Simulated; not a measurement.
Single-point calculation of CH6CuNO

The run: single-point calculation of CH6CuNO (Cu(NH3)(OMe)). Method and program: RKS PBE0-D4/def2-TZVP.

The geometry comes from this level: PBE-D4/def2-SVP.

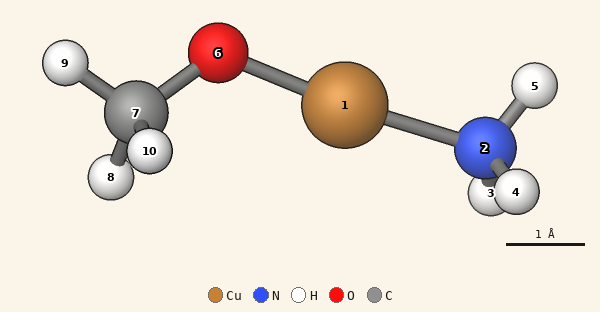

*The structure (ball-and-stick view, seen at a tilt; atoms are numbered from 1 in the order of the input). Sticks mark near contacts.*

Bond lengths as drawn: Cu–N 1.92 Å, Cu–O 1.79 Å, C–H 1.12 to 1.13 Å, C–O 1.39 Å and H–N 1.03 Å.

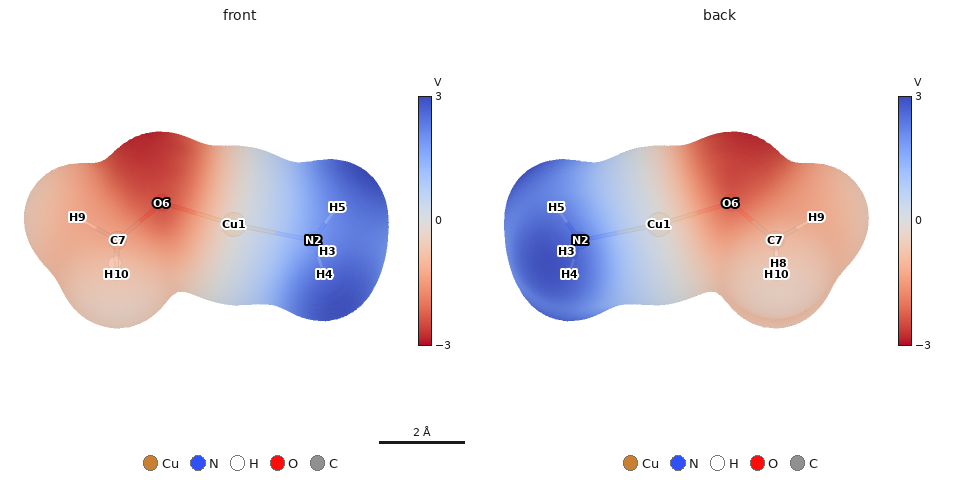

*The molecular electrostatic potential painted on the density surface at 0.002 e/bohr³, seen face on and from behind; red is negative and blue positive.*

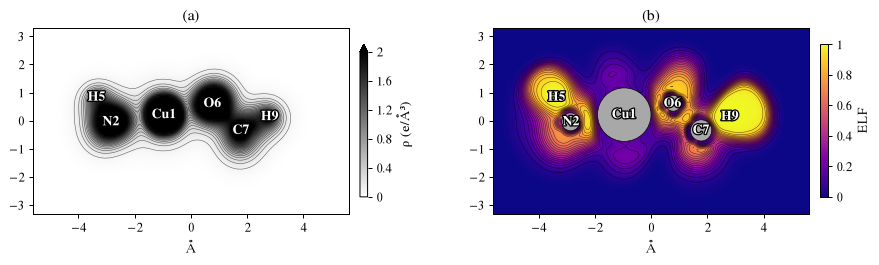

*(a) electron density; (b) ELF on the plane of atoms Cu1, O6 and C7. Grey discs, where drawn, cover atomic cores.*

C–O (1.39 Å): ρ at the midpoint is about 2.2 e/Å³, with its minimum of 1.9 e/Å³ about 0.5 Å from C; the ELF peaks at about 0.90 between the atoms, which marks a shared but strongly polarised pair. Cu–N (1.92 Å): ρ is about 0.68 e/Å³ halfway; the ELF peaks at about 0.95 in the valence shell of N, 0.6 Å from its nucleus, and is about 0.25 at the midpoint.

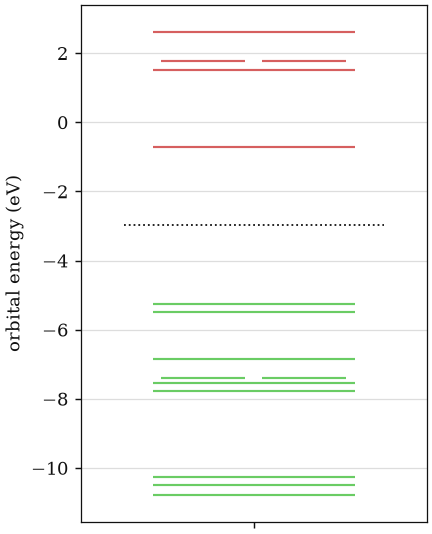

*Orbital energies near the frontier; the dotted line parts filled from empty levels, and levels within 0.02 eV of each other stand side by side.*

Highest filled −5.26 eV, lowest empty −0.71 eV, 4.55 eV apart.

The input that produced these results follows, with the program's output.

## Input file
```yaml
crystal:
  periodic: [false, false, false]
  atoms:
    - {symbol: Cu, position_ang: [-0.013716, -0.487765, 0.391349]}
    - {symbol: N, position_ang: [0.041318, -0.662187, 2.306859]}
    - {symbol: H, position_ang: [-0.840859, -0.371634, 2.756658]}
    - {symbol: H, position_ang: [0.788533, -0.089695, 2.729402]}
    - {symbol: H, position_ang: [0.214960, -1.635688, 2.603871]}
    - {symbol: O, position_ang: [-0.065593, -0.495952, -1.394094]}
    - {symbol: C, position_ang: [-0.037393, 0.665345, -2.149320]}
    - {symbol: H, position_ang: [-0.914326, 1.356204, -1.996218]}
    - {symbol: H, position_ang: [-0.049636, 0.413242, -3.243161]}
    - {symbol: H, position_ang: [0.876711, 1.308140, -2.005336]}
basis:
  gaussian: {orbitals: def2-TZVP, initial_orbitals: start.molden}
hamiltonian: {xc: pbe0, dispersion: d4}
scf: {omitted_lower_state_checks: [starts]}
output: {orbitals: {seedname: orbitals}}
```

Run as:
```bash
dft run in.yaml --threads 2 --pin off --events-out ev --progress --plain --max-ram 32768MiB --backend cpu
```

## What the program printed
```
Functional definition: PBE0
  name "PBE0"
  cite "Adamo & Barone, J. Chem. Phys. 110, 6158 (1999) doi:10.1063/1.478522"
  cite "Perdew, Burke & Ernzerhof, Phys. Rev. Lett. 77, 3865 (1996) doi:10.1103/PhysRevLett.77.3865"
  parent pbe
  parameter a = 0.25
  parameter kappa = 0.804
  parameter beta = 0.06672455060314922
  exchange = (1 - a)*pbe_x(kappa = kappa, mu = beta*pi^2/3) + a*exact_x
  correlation = pbe_c(beta = beta)
these checks for a lower state are left out or cut short: starts
1292 factors; their error is unknown
mean field evaluation 1: about -49300.1848 eV, gradient 1.4e2 eV
mean field evaluation 2: about -49303.3161 eV, gradient 4.5e0 eV
mean field evaluation 4: about -49303.4217 eV, gradient 5.4e-4 eV
mean field evaluation 8: about -49303.4569 eV, gradient 2.0e-5 eV
mean field -49303.45694115 eV, -1811.8686235037 hartree, gradient 2.0e-5 eV, S^2 0.000000; 0 other end points of the search recorded, 0 dependent functions left out
reference -49303.45698266 eV, -1811.8686250293 hartree; 28, 28 occupied and 146, 146 virtual orbitals, 1292 factors
Total energy: -49303.57720200 eV, -1811.8730430085 hartree
Checks for a lower state left out: starts
```

## Results in brief

- outcome: converged
- total energy: −49303.5772 eV
- mean-field energy: −49303.4570 eV
- dispersion energy: −0.1202 eV
- SCF solution under orbital rotations: stable
- HOMO: −5.26 eV
- LUMO: −0.71 eV
- hardware: 2 CPU threads, shared host
- wall time: 4 s (CPU time 6.3 s)
- peak memory: 0.42 GiB

Hardware used: 2 threads of AMD EPYC 7R13. The machine was shared with other jobs. The program was a development build.
